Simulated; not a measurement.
**A series of single points on NbRu**

System: NbRu (P4/mmm, 2 atoms in the cell).
Method: DFT r2SCAN, scalar-relativistic, plane waves, PAW, no spin polarisation.

The 5 runs differ only in the geometry, by a strain of the cell at fixed fractional positions. Against run 3, the strain is εxx = η and εyy = η. The structure derives from an entry of the Crystallography Open Database.

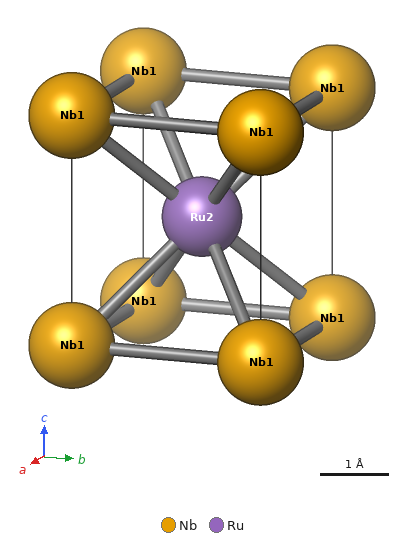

Figure 1. The structure of run 3 (ball-and-stick view of the cell of the calculation, seen slightly off an axis; atoms are numbered from 1 in the order of the input). An atom can appear more than once, as a periodic image.

### Input of run 3
```yaml
crystal:
  lattice:
    - [3.0, 0.0, 0.0]
    - [0.0, 3.0, 0.0]
    - [0.0, 0.0, 3.5152]
  atoms:
    - { symbol: Nb, position: [0.0, 0.0, 0.0] }
    - { symbol: Ru, position: [0.5, 0.5, 0.5] }
basis:
  ecutwfc: 500
kpoints:
  mp_grid: { grid: [16, 16, 14] }
hamiltonian:
  xc: r2scan
scf:
  occupations: { method: gaussian, width: 0.15 }
output:
  forces: true
  stress: true
  eigenvalues: true
```

Command:
```bash
dft run input.yaml --threads 1 --pin off --max-ram 2560MiB --backend cpu --events-out ev --progress --plain --runs-dir out
```

Run 2 differs from it as follows:
```diff
-    - [3.0, 0.0, 0.0]
-    - [0.0, 3.0, 0.0]
+    - [2.88, 0.0, 0.0]
+    - [0.0, 2.88, 0.0]
```

### Results, with one run withheld

| run | strain parameter η (%) | free energy per atom, from the lowest run given (meV) | pressure (GPa) |
| --- | --- | --- | --- |
| 1 | −8.0000 | 422.24 | 55.18 |
| 2 | −4.0000 | ? | ? |
| 3 | 0.0000 | 0.00 | −0.62 |
| 4 | 4.0000 | 63.03 | −16.87 |
| 5 | 8.0000 | 255.95 | −27.73 |

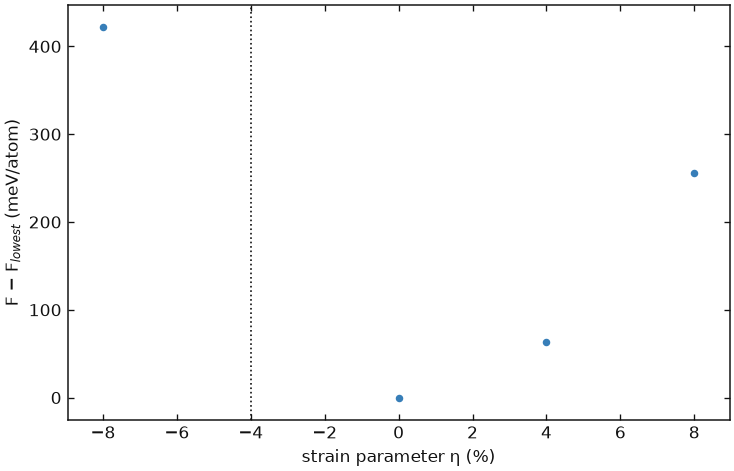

Figure 2. Free energy per atom of the runs given; the dotted line marks run 2.

Fit the runs given and predict run 2.

A quadratic polynomial in the coordinate, fitted to the 4 runs given, misses them by at most 11.54 meV per atom. With x = η − 1.0000, it reads F = 3.8056 + 0.33879 x + 5.1857 x² (meV per atom). At run 2 it gives 131.75 meV per atom, and the run itself gives 106.55. The fit has its minimum at η = 0.9673 %. The fit misses that run by 25.20 meV per atom.

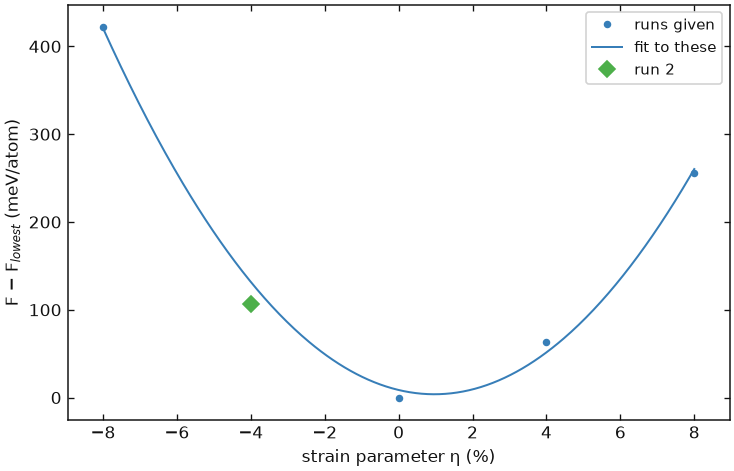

Figure 3. The fit and the withheld run.

### Output, shortened to warnings, some set-up lines, iterations and results (run 2)
```
Basis set: ecut = 500 eV, 733 PW (Γ), exchange–correlation on 96×96×108 points (64 copies of the dense FFT grid, shifted against one another)
Symmetry: 16 space group operations
k-points: 360 of 3584
Initial density: superposition of atomic densities (neutral atoms: chi_scale 0, normalization atom), corrected by the library's trained network
[...]
SCF iter   1: F=—  HF=-10454.587893 eV  |F-HF|=—  |Δ(HF+E_count)|=         —  Δρ=2.03e-2  dr2=2.36e-1  dr2_τ=3.65e-2  ethr=1.77e-3  ⟨swp⟩=5.0  Hψ=29147  notcnv=0
SCF iter   2: F=—  HF=-10454.567309 eV  |F-HF|=—  |Δ(HF+E_count)|=   2.06e-2  Δρ=9.59e-3  dr2=2.16e-2  dr2_τ=1.63e-2  ethr=8.15e-4  ⟨swp⟩=1.8  Hψ=10174  notcnv=0  defer=79
SCF iter   3: F=—  HF=-10454.566902 eV  |F-HF|=—  |Δ(HF+E_count)|=   4.07e-4  Δρ=2.99e-3  dr2=1.36e-3  dr2_τ=2.13e-4  ethr=7.43e-5  ⟨swp⟩=2.2  Hψ=9417  notcnv=0  defer=79
SCF iter   4: F=—  HF=-10454.567221 eV  |F-HF|=—  |Δ(HF+E_count)|=   3.19e-4  Δρ=1.24e-3  dr2=1.67e-4  dr2_τ=3.27e-5  ethr=4.69e-6  ⟨swp⟩=2.0  Hψ=8425  notcnv=0  defer=79
SCF iter   5: F=—  HF=-10454.567310 eV  |F-HF|=—  |Δ(HF+E_count)|=   8.93e-5  Δρ=1.93e-4  dr2=2.80e-6  dr2_τ=5.72e-7  ethr=5.76e-7  ⟨swp⟩=2.7  Hψ=11945  notcnv=0  defer=79
SCF iter   6: F=—  HF=-10454.567314 eV  |F-HF|=—  |Δ(HF+E_count)|=   4.08e-6  Δρ=3.06e-5  dr2=1.74e-7  dr2_τ=2.28e-8  ethr=9.66e-9  ⟨swp⟩=2.3  Hψ=11276  notcnv=0  defer=79
SCF iter   7: F=-10454.567314 eV  HF=-10454.567314 eV  |F-HF|=6.29e-10  |Δ(HF+E_count)|=   5.06e-8  Δρ=3.85e-6  dr2=2.80e-9  dr2_τ=2.47e-10  ethr=3.45e-10  ⟨swp⟩=5.3  …
SCF 1 converged in 7 iterations: F = -10454.567314 eV  dr2 = 2.80e-9
SCF converged after 7 iterations
Free energy (F): -10454.567314 eV
Harris-Foulkes:  -10454.567314 eV  (|F-HF|=6.29e-10)
Internal energy: -10454.541382 eV  (E = F + TS)
E sigma→0 (E₀):  -10454.554348 eV
Entropy (-TS):   -0.025933 eV (-12.966 meV/atom)
Fermi energy:    22.438496 eV
--- Per-component energies (eV) ---
  E_band       = -109.260314
  E_kinetic    = 916.606630
  E_local      = -1936.927829  (includes V_loc(G=0)·N_el)
  E_nonlocal   = 462.534790
  E_hartree    = 630.254850
  E_xc         = -356.867341
  E_vxc        = -508.114323  (∫ρ·V_xc dr)
  E_paw        = -6569.855253  (= ΣΔE_a)
  E_vpaw       = -337.866095  (= ΣTr[D̂ρ^β])
  E_aug_tail   = 0.000089  (compensation charges beyond the density's cutoff)
  E_vtau       = 33.995234  (kinetic-family band-sum trace: ∫τ·v_τ [+ j·A + Jᵃ·Aᵃ] dr)
  E_ewald      = -3599.783932
  E_core_change = -0.503386  (= ΣΔE_core)
  E_smearing   = -0.025933  (= −TS)
  E_closure    = -0.000000  (closes the sum)
  Σ components = -10454.567314   (vs F -10454.567314, Δ=0.00e0)
--- Forces (eV/Å), atoms counted from 1 ---
  atom   1  Nb    -0.00000000     0.00000000     0.00000000
  atom   2  Ru     0.00000000    -0.00000000    -0.00000000
  max |Σ_I F_I| component: 8.91e-29 eV/Å
--- Stress (GPa, compression-positive) ---
       27.196632      -0.000000       0.000000
       -0.000000      27.196632      -0.000000
        0.000000      -0.000000      13.641253
  P = ⅓ Tr σ = 22.6782 GPa (226.782 kbar)
```

Time and hardware: 5 timed runs behind this (r2SCAN single point; inputs of 2 atoms) needed 22 to 31 s of wall time each (median 25 s), on one thread of virtual AMD Turin (Zen 5). The hosts were shared, so the times are rough. The program was a development build.
